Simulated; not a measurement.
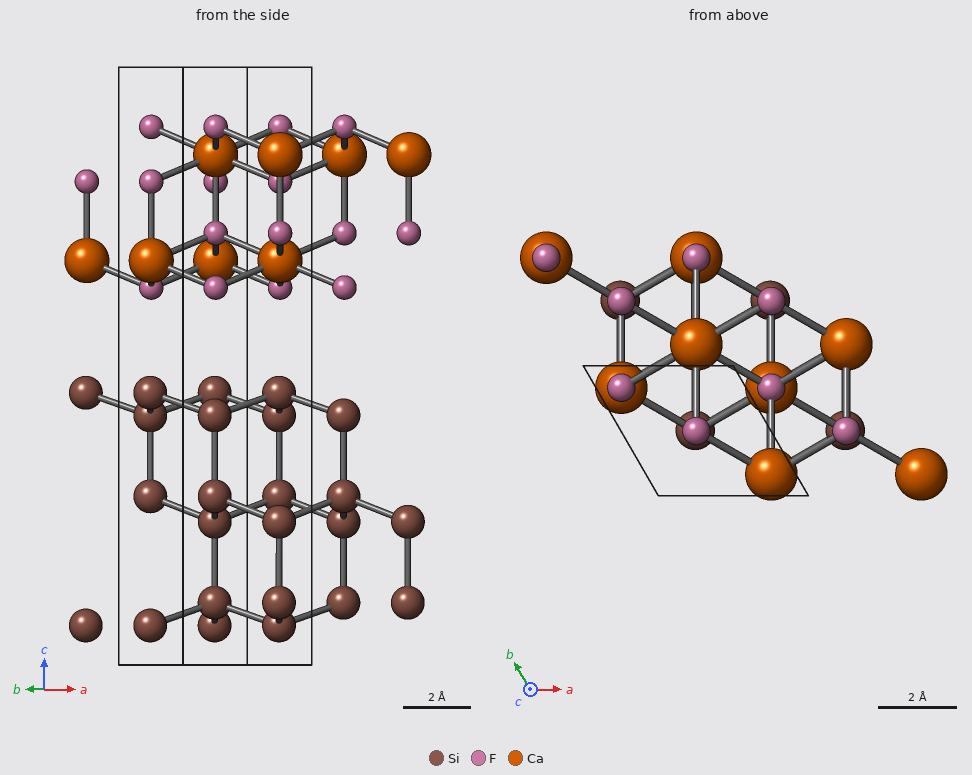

A ball-and-stick picture of a periodic stack of two materials, seen from the side and from above; the box is the simulation cell in a reduced setting, and 2×2 cells are drawn in the plane (a layer on the cell's face shows at both ends).

**Name the layers and the planes on which they meet.**

Si (1 1 1) (Fd-3m, 6 atoms) and CaF2 (1 1 1) (Fm-3m, 6 atoms).

**Give the in-plane cell and the period of the stack.**

The in-plane vectors are 3.87 and 3.87 Å long, those of Si, to which CaF2 is strained; the stack repeats after 18.0 Å.

The atoms and the stacking vector were relaxed with the program, DFT PBE, scalar-relativistic, plane waves, PAW, the in-plane cell held. The two parents, named as they started, are listed structures, not always the stable forms, and thin layers can change their stacking on relaxation.

The PBE cell relaxation behind this (12 atoms in its input) took 15 min on 4 threads of Intel Xeon at 2.7 GHz, with a peak memory of 1.1 GiB. The host was shared, and the program was a development build.
